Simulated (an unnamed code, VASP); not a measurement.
**BP in two plane-wave programs**

Wanted: the spread between two codes on one cell, functional and k mesh.

Program: the unnamed code. Level of theory: plane waves, with VASP 6.6.1 beside it; single point at LDA. Results are calculated unless marked as measured.

## Step 1: The structure

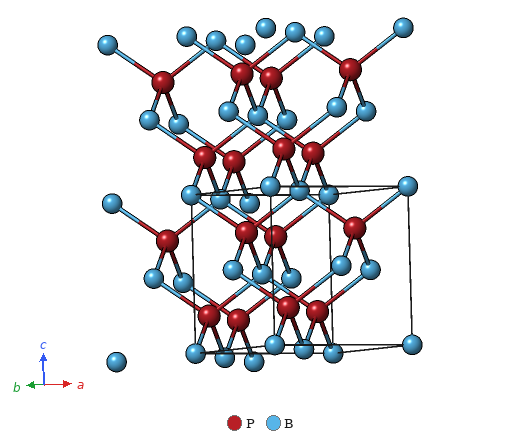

The cell as given, from a free direction (phosphorus red, boron blue). 1×2×2 cells are drawn. This picture shows the conventional cell, with its axes. Bonds to atoms that aren't drawn are left out. Some periodic images of atoms are drawn too.

As a file:

```cif
data_structure
_symmetry_space_group_name_H-M 'F-43m'
_symmetry_Int_Tables_number 216
_cell_length_a 4.5380
_cell_length_b 4.5380
_cell_length_c 4.5380
_cell_angle_alpha 90.000
_cell_angle_beta 90.000
_cell_angle_gamma 90.000
_cell_volume 93.45
loop_
_atom_site_label
_atom_site_type_symbol
_atom_site_symmetry_multiplicity
_atom_site_Wyckoff_symbol
_atom_site_fract_x
_atom_site_fract_y
_atom_site_fract_z
_atom_site_occupancy
P1 P 4 c 0.25000 0.25000 0.25000 1
B1 B 4 a 0.00000 0.00000 0.00000 1
```

## Step 2: VASP: single point, LDA

With cell and atoms fixed, the geometry can't cause a difference; cores, projectors, grids and the points listed under the comparison can.

Lines of VASP's logs that name or quote its potential files are left out.

The input, INCAR:

```
SYSTEM = BP
PREC = Accurate
ENCUT = 420
EDIFF = 1E-07
NELM = 100
ISMEAR = 0
SIGMA = 0.01
LREAL = .FALSE.
ALGO = Normal
GGA = CA
NBANDS = 10
LORBIT = 11
LWAVE = .FALSE.
LCHARG = .FALSE.
KPAR = 2
```

The input, POSCAR:

```
BP
1.0
    0.0000000000      2.2690000000      2.2690000000
    2.2690000000      0.0000000000      2.2690000000
    2.2690000000      2.2690000000      0.0000000000
P B
1 1
Direct
    0.7500000000      0.7500000000      0.7500000000
    0.0000000000      0.0000000000      0.0000000000
```

The input, KPOINTS:

```
Automatic mesh
0
Gamma
8 8 8
0 0 0
```

PAW data sets: P and B (PBE family, release 64).

Command:

```console
> mpirun -np 2 vasp_std
```

Numbers of over 12 decimals in the logs are rounded to 6 here.

The program printed:

```text
[banner, memory and clock lines left out]
running    2 mpi-ranks, on    1 nodes
 distrk:  each k-point on    1 cores,    2 groups
 distr:  one band on    1 cores,    1 groups

 POSCAR found type information on POSCAR P B
 POSCAR found :  2 types and       2 ions
|                                                                             |
|               ----> ADVICE to this user running VASP <----                  |
|                                                                             |
|     You enforced a specific xc type in the INCAR file but a different       |
|     [... a line on the potential file left out ...]
|     I HOPE YOU KNOW WHAT YOU ARE DOING!                                     |
|                                                                             |

 LDA part: xc-table for (Slater(with rela. corr.)+CA(PZ))
 , standard interpolation
 POSCAR, INCAR and KPOINTS ok, starting setup
 FFT: planning ... GRIDC
 FFT: planning ... GRID_SOFT
 FFT: planning ... GRID
 WAVECAR not read
 entering main loop
       N       E                     dE             d eps       ncg     rms          rms(c)
DAV:   1     0.529740898720E+01    0.52974E+01   -0.35865E+03   588   0.609E+02
DAV:   2    -0.145986137820E+02   -0.19896E+02   -0.19286E+02   820   0.101E+02
DAV:   3    -0.150313760074E+02   -0.43276E+00   -0.43212E+00   706   0.142E+01
DAV:   4    -0.150331636942E+02   -0.17877E-02   -0.17875E-02   734   0.107E+00
DAV:   5    -0.150331726115E+02   -0.89173E-05   -0.89171E-05   676   0.674E-02    0.615E+00
DAV:   6    -0.143766416207E+02    0.65653E+00   -0.15267E+00   646   0.567E+00    0.318E+00
DAV:   7    -0.142678663247E+02    0.10878E+00   -0.24017E-01   730   0.262E+00    0.113E+00
DAV:   8    -0.142557305303E+02    0.12136E-01   -0.33659E-02   676   0.991E-01    0.213E-01
DAV:   9    -0.142557548315E+02   -0.24301E-04   -0.67735E-04   658   0.194E-01    0.151E-01
DAV:  10    -0.142557508381E+02    0.39935E-05   -0.14018E-04   648   0.704E-02    0.262E-02
DAV:  11    -0.142557525394E+02   -0.17014E-05   -0.51058E-06   748   0.125E-02    0.286E-02
DAV:  12    -0.142557522611E+02    0.27830E-06   -0.21598E-06   692   0.643E-03    0.849E-03
DAV:  13    -0.142557522666E+02   -0.54781E-08   -0.52842E-08   356   0.171E-03
   1 F= -.14255752E+02 E0= -.14255752E+02  d E =-.834441E-34
```

Parts of OUTCAR (step 2):

```text
ion  position               nearest neighbor table
   1  0.750  0.750  0.750-   2 1.97   2 1.97   2 1.97   2 1.97
   2  0.000  0.000  0.000-   1 1.97   1 1.97   1 1.97   1 1.97

  LATTYP: Found a face centered cubic cell.
 ALAT       =     4.5380000000

 Subroutine GETGRP returns: Found 24 space group operations
 (whereof 24 operations were pure point group operations)

The static configuration has the point symmetry T_d .

 Found     29 irreducible k-points:

   k-points           NKPTS =     29   k-points in BZ     NKDIM =     29   number of bands    NBANDS=     10

   dimension x,y,z NGX =    24 NGY =   24 NGZ =   24
   dimension x,y,z NGXF=    48 NGYF=   48 NGZF=   48

   ENCUT  =  420.0 eV  30.87 Ry    5.56 a.u.   5.36  5.36  5.36*2*pi/ulx,y,z

   NELECT =       8.0000    total number of electrons

 k-points in reciprocal lattice and weights: Automatic mesh
   0.00000000  0.00000000  0.00000000       0.002
   0.12500000  0.00000000  0.00000000       0.016
   0.25000000  0.00000000  0.00000000       0.016
   0.37500000  0.00000000  0.00000000       0.016
   0.50000000  0.00000000  0.00000000       0.008
   0.12500000  0.12500000  0.00000000       0.012
   0.25000000  0.12500000  0.00000000       0.047
   0.37500000  0.12500000  0.00000000       0.047
   0.50000000  0.12500000  0.00000000       0.047
[...]
-0.37500000  0.50000000  0.12500000       0.023
  -0.25000000  0.50000000  0.25000000       0.012

 average (electrostatic) potential at core
       1 -81.0700       2 -24.7998

 E-fermi :   7.3417

 k-point     1 :       0.0000    0.0000    0.0000
  band No.  band energies     occupation
      1      -8.1539      2.00000
      2       7.2591      2.00000
      3       7.2591      2.00000
      4       7.2591      2.00000
      5      10.6405      0.00000
      6      10.6405      0.00000
      7      10.6405      0.00000
      8      14.6326      0.00000
      9      18.4989      0.00000
    ...

 k-point     2 :       0.1250    0.0000    0.0000
  band No.  band energies     occupation
      1      -7.8730      2.00000
      2       5.4107      2.00000
      3       6.8295      2.00000
      4       6.8295      2.00000
      5      11.1711      0.00000
      6      11.2328      0.00000
      7      11.2328      0.00000
      8      15.3941      0.00000
      9      18.5599      0.00000
    ...

 k-point     3 :       0.2500    0.0000    0.0000
  band No.  band energies     occupation
      1      -7.0484      2.00000
      2       2.4232      2.00000
      3       6.1394      2.00000
      4       6.1394      2.00000
      5      11.2550      0.00000
      6      12.0029      0.00000
      7      12.0029      0.00000
      8      16.7472      0.00000
      9      18.2703      0.00000
    ...

  Total       -0.6279257     -0.6279257     -0.6279257     -0.0000000     -0.0000000     -0.0000000
  in kB      -43.0611242    -43.0611242    -43.0611242     -0.0000000     -0.0000000     -0.0000000
  external PRESSURE =     -43.0611242 kB  Pullay stress =       0.0000000 kB

  energy-cutoff  :      420.00
  volume of cell :       23.36
      direct lattice vectors                 reciprocal lattice vectors
     0.000000000  2.269000000  2.269000000    -0.220361393  0.220361393  0.220361393
     2.269000000  0.000000000  2.269000000     0.220361393 -0.220361393  0.220361393
     2.269000000  2.269000000  0.000000000     0.220361393  0.220361393 -0.220361393

 POSITION                                       TOTAL-FORCE (eV/Angst)
 -----------------------------------------------------------------------------------
      3.40350      3.40350      3.40350        -0.000000     -0.000000     -0.000000
      0.00000      0.00000      0.00000         0.000000      0.000000      0.000000
 -----------------------------------------------------------------------------------
    total drift:                               -0.000000     -0.000000     -0.000000

  FREE ENERGIE OF THE ION-ELECTRON SYSTEM (eV)
  ---------------------------------------------------
  free  energy   TOTEN  =       -14.2557522666 eV

  energy  without entropy=      -14.2557522666  energy(sigma->0) =      -14.25575227

 total charge
# of ion       s       p       d       tot
------------------------------------------
    1        0.986   1.570   0.000   2.556
    2        0.654   1.275   0.000   1.929
--------------------------------------------------
tot          1.640   2.845   0.000   4.485

[... 3 further parts left out ...]
```

The run ends at a pressure of -4.31 GPa.

## Step 3: unnamed code: single point, LDA

The unnamed code runs on its default PAW (the set named soft_2) files.

The same cell, functional (in two slightly different forms), mesh and smearing now go to the unnamed code, which takes its cutoff from its data sets.

The input, input.yaml:

```yaml
crystal:
  lattice:
    - [0.0, 2.269, 2.269]
    - [2.269, 0.0, 2.269]
    - [2.269, 2.269, 0.0]
  atoms:
    - { symbol: P, position: [0.75, 0.75, 0.75] }
    - { symbol: B, position: [0.0, 0.0, 0.0] }
hamiltonian:
  xc: lda
  pseudopotentials: { kind: paw }
kpoints:
  mp_grid: { grid: [8, 8, 8] }
scf:
  occupations: { method: gaussian, width: 0.01 }
  n_extra_bands: 4
output:
  forces: true
  stress: true
  eigenvalues: true
```

Command:

```console
> dft run input.yaml --threads 2 --pin off --max-ram 4608MiB --backend cpu --events-out ev --progress --plain --runs-dir out
```

The program printed:

```text
scf.n_extra_bands = 4 over 4 filled bands (N_el = 8.0): the run solves 8 bands
Engine: dft, x86_64-unknown-linux-gnu
Pseudopotentials: kind: paw
Pseudopotential: P, paw, valence charge 5, recommended cutoff 420 eV (normal), P.paw
Pseudopotential: B, paw, valence charge 3, recommended cutoff 420 eV (normal), B.paw
Functional definition: SPW92
  exchange = slater_x
  correlation = pw_c
Crystal: 2 atoms, lattice volume = 23.363 Å³
Basis set: ecut = 420 eV, 459 PW (Γ)
Bands: 8, of which v1, the nominal top of the filled ones, is band 4 counted from 1 (3 counted from 0)
Symmetry: 24 space group operations
Space group: F-43m (ITA 216), of the structure as read, at distance tolerance 2.9e-5 Å
k-points: 29 of 512 (time reversal used)
Non-local potential: P, projectors of the file, l = 0: 2, l = 1: 2, l = 2: 2
Non-local potential: B, projectors of the file, l = 0: 2, l = 1: 2, l = 2: 1
PAW form: soft (Blöchl's): semilocal exchange-correlation on the pseudo side does not see the compensation charge
PAW frozen core: P, regenerated for the run's functional, and the local potential with it (the file was generated under x = pbe(κ = 0.804, μ = 0.219515), c = pbe(β = 0.066725))
PAW frozen core: B, regenerated for the run's functional, and the local potential with it (the file was generated under x = pbe(κ = 0.804, μ = 0.219515), c = pbe(β = 0.066725))
PAW one-centre angular grid: P, 110 points (default); XC on 64 Gauss nodes
PAW one-centre angular grid: B, 110 points (default); XC on 64 Gauss nodes
Initial density: superposition of atomic densities (neutral atoms: chi_scale 0, normalization atom), corrected by the library's trained network
Initial wavefunctions: pseudopotential atomic-orbital guess
Functional: x = slater, c = lda
SCF iter   1: F=—  HF=-876.624786 eV  |F-HF|=—  |Δ(HF+E_count)|=         —  Δρ=5.27e-3  dr2=5.27e-3  ethr=1.77e-3  ⟨swp⟩=6.2  Hψ=2161  notcnv=0
preconditioner: auto → none  [insulator: Δε(μ)=1.208 eV  Ē_g=12.704 eV  σ=0.010 eV  W_gap=1.00  n_scr=0 (ndim 8)  ℏωp=21.7 eV  f_vac=0.000  D(μ)=0.00/eV (n_scr^D=0)  ε∞_Penn≈3.9]
SCF iter   2: F=—  HF=-876.623835 eV  |F-HF|=—  |Δ(HF+E_count)|=   9.51e-4  Δρ=2.36e-3  dr2=8.39e-4  ethr=6.58e-5  ⟨swp⟩=2.5  Hψ=639  notcnv=0
SCF iter   3: F=—  HF=-876.623638 eV  |F-HF|=—  |Δ(HF+E_count)|=   1.97e-4  Δρ=1.07e-3  dr2=1.26e-4  ethr=1.05e-5  ⟨swp⟩=3.0  Hψ=445  notcnv=0
SCF iter   4: F=—  HF=-876.623621 eV  |F-HF|=—  |Δ(HF+E_count)|=   1.65e-5  Δρ=3.42e-4  dr2=1.50e-5  ethr=1.58e-6  ⟨swp⟩=1.0  Hψ=232  notcnv=0
SCF iter   5: F=—  HF=-876.623619 eV  |F-HF|=—  |Δ(HF+E_count)|=   2.71e-6  Δρ=5.68e-5  dr2=5.72e-7  ethr=1.87e-7  ⟨swp⟩=1.1  Hψ=248  notcnv=0
SCF iter   6: F=-876.623618 eV  HF=-876.623618 eV  |F-HF|=5.97e-9  |Δ(HF+E_count)|=   7.16e-8  Δρ=5.85e-6  dr2=8.93e-9  ethr=1.25e-9  ⟨swp⟩=6.7  Hψ=1270  notcnv=0
SCF 1 converged in 6 iterations: F = -876.623618 eV  dr2 = 8.93e-9
  greatest PAW one-centre occupation: 0.770 electrons in one spin orbital (limit 2), on the P atom at site 0 (counted from 0), in its partial waves of l = 0
SCF converged after 6 iterations
Free energy (F): -876.623618 eV
Harris-Foulkes:  -876.623618 eV  (|F-HF|=5.97e-9)
Internal energy: -876.623618 eV  (E = F + TS)
E sigma→0 (E₀):  -876.623618 eV
Fermi energy:    9.664475 eV
--- Per-component energies (eV) ---
  E_band       = 20.750220
  E_kinetic    = 122.045392
  E_local      = -70.117405  (includes V_loc(G=0)·N_el)
  E_nonlocal   = 46.883210
  E_hartree    = 16.970730
  E_xc         = -94.410283
  E_vxc        = -100.559319  (∫ρ·V_xc dr)
  E_paw        = -612.666929  (= ΣΔE_a)
  E_vpaw       = -11.443215  (= ΣTr[D̂ρ^β])
  E_aug_tail   = -0.000000  (compensation charges beyond the density's cutoff)
  E_ewald      = -285.491518
  E_core_change = 0.163186  (= ΣΔE_core)
  E_smearing   = -0.000000  (= −TS)
  E_closure    = -0.000000  (closes the sum)
  Σ components = -876.623618   (vs F -876.623618, Δ=0.00e0)
--- Forces (eV/Å), atoms counted from 1 ---
  atom   1  P      0.00000000    -0.00000000    -0.00000000
  atom   2  B     -0.00000000    -0.00000000     0.00000000
  max |Σ_I F_I| component: 3.15e-16 eV/Å
--- Stress (GPa, compression-positive) ---
       -5.211189       0.000000      -0.000000
       -0.000000      -5.211189       0.000000
       -0.000000       0.000000      -5.211189
  P = ⅓ Tr σ = -5.2112 GPa (-52.112 kbar)
--- Band table (eV; the first three rows and the last of 29) ---
  k-point 0: bands = ["-6.3395", "9.0563", "9.0563", "9.0563", "12.4322", "12.4322", "12.4322", "16.4065"]
  k-point 1: bands = ["-6.0590", "7.2157", "8.6305", "8.6305", "12.9498", "13.0187", "13.0187", "17.1741"]
  k-point 2: bands = ["-5.2357", "4.2349", "7.9454", "7.9454", "13.0227", "13.7795", "13.7795", "18.5369"]
  k-point 28: bands = ["-1.2335", "1.1194", "3.3675", "3.5667", "14.2877", "15.7075", "16.2062", "16.4926"]
```

Wall time 0.35 s (2 threads of Intel Xeon 6975P-C (Granite Rapids), shared host); peak memory 0.3 GiB; 0.49 s of CPU time.

The run ends at a pressure of -5.21 GPa.

## Step 4: Comparison

Known differences besides the PAW data sets themselves: the two LDA forms differ slightly; the unnamed code makes its cores anew for this functional, VASP keeps those of its PBE data sets. Total energies have different zeros and are not compared.

Both answers:

| quantity | unnamed code | VASP | difference |
| --- | --- | --- | --- |
| pressure (GPa) | -5.21 | -4.31 | -0.91 |
| gap on the k mesh (eV) | 1.216 | 1.225 | -0.009 |

The unnamed code's pressure holds a Pulay correction of 0.17 GPa; VASP's holds none.

## Step 5: Results

```json
{
  "difference in gap on the k mesh (single point, LDA)": "-0.0089 eV",
  "difference in pressure (single point, LDA)": "-0.91 GPa"
}
```

In words: The difference in pressure is -0.91 GPa (single point, LDA), within the 1 GPa picked in this series as the mark of a large difference. Differences of this kind measure data sets and numerical settings, not the functional's error against experiment.

[Lines on the potential files, build, host, timing and source positions are cut from VASP's logs without a mark.]

[Logs are printed without paths, hosts, clocks, repeated set-up lines and the standing remarks that a program may print on its own settings, such as how far it seeks lower states.]

[Hosts, paths, dates, database ids (printed as entryN), source tags and the programs' standing remarks are cut or masked in the printed files.]
